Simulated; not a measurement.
Run report: CH$_{4}$O, single-point calculation

System: CH$_{4}$O.
Method: RKS SPW92 (LDA)/def2-TZVPP.

The geometry comes from this level: PBE0-D4/def2-TZVP.

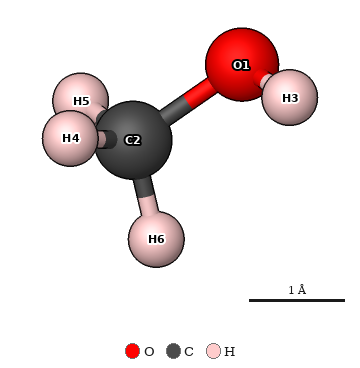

**Figure 1.** The structure (ball-and-stick view, seen at a tilt; atoms are numbered from 1 in the order of the input). Bond lengths as drawn: C–H 1.09 to 1.10 Å, C–O 1.41 Å and H–O 0.96 Å.

Input file
```yaml
crystal:
  periodic: [false, false, false]
  atoms:
    - {symbol: O, position_ang: [0.212043, 0.152493, 0.542074]}
    - {symbol: C, position_ang: [0.579332, -1.142241, 0.959194]}
    - {symbol: H, position_ang: [1.009754, 0.643432, 0.335299]}
    - {symbol: H, position_ang: [1.198273, -1.129909, 1.865002]}
    - {symbol: H, position_ang: [-0.342537, -1.678440, 1.186541]}
    - {symbol: H, position_ang: [1.112463, -1.697835, 0.177656]}
basis:
  gaussian: {orbitals: def2-TZVPP}
hamiltonian: {xc: lda}
```

Launch command:
```bash
dft run in.yaml --threads 8 --pin off --events-out ev --progress --plain --max-ram 19148MiB
```

Output
```
Functional definition: SPW92
  name "SPW92"
  cite "Dirac, Proc. Camb. Phil. Soc. 26, 376 (1930) doi:10.1017/S0305004100016108"
  cite "Slater, Phys. Rev. 81, 385 (1951) doi:10.1103/PhysRev.81.385"
  cite "Perdew & Wang, Phys. Rev. B 45, 13244 (1992) doi:10.1103/PhysRevB.45.13244"
  exchange = slater_x
  correlation = pw_c
567 factors; their error is unknown
mean field evaluation 1: about -3117.3012 eV, gradient 6.1e1 eV
mean field evaluation 2: about -3101.2558 eV, gradient 1.1e2 eV
mean field evaluation 4: about -3124.7310 eV, gradient 7.4e0 eV
mean field evaluation 8: about -3124.8340 eV, gradient 2.0e-2 eV
mean field evaluation 16: about -3124.8215 eV, gradient 2.2e-5 eV
mean field -3124.82149378 eV, -114.8350718164 hartree, gradient 2.2e-5 eV, S^2 0.000000; 0 other end points of the search recorded, 0 dependent functions left out
reference -3124.82152341 eV, -114.8350729053 hartree; 9, 9 occupied and 109, 109 virtual orbitals, 567 factors
Total energy: -3124.82152341 eV, -114.8350729053 hartree
```

Summary

| quantity | value |
| --- | --- |
| outcome | converged |
| total energy | −3124.8215 eV |
| SCF solution under orbital rotations | stable |
| hardware | 8 threads of Intel Xeon, 31 GiB of memory available, shared host |
| peak memory | 0.48 GiB |

The run behind this (6 atoms in its input) took 0.15 s of wall time on 8 threads of Intel Xeon 6975P-C. The machine was shared, so the time is rough. The program was a development build.
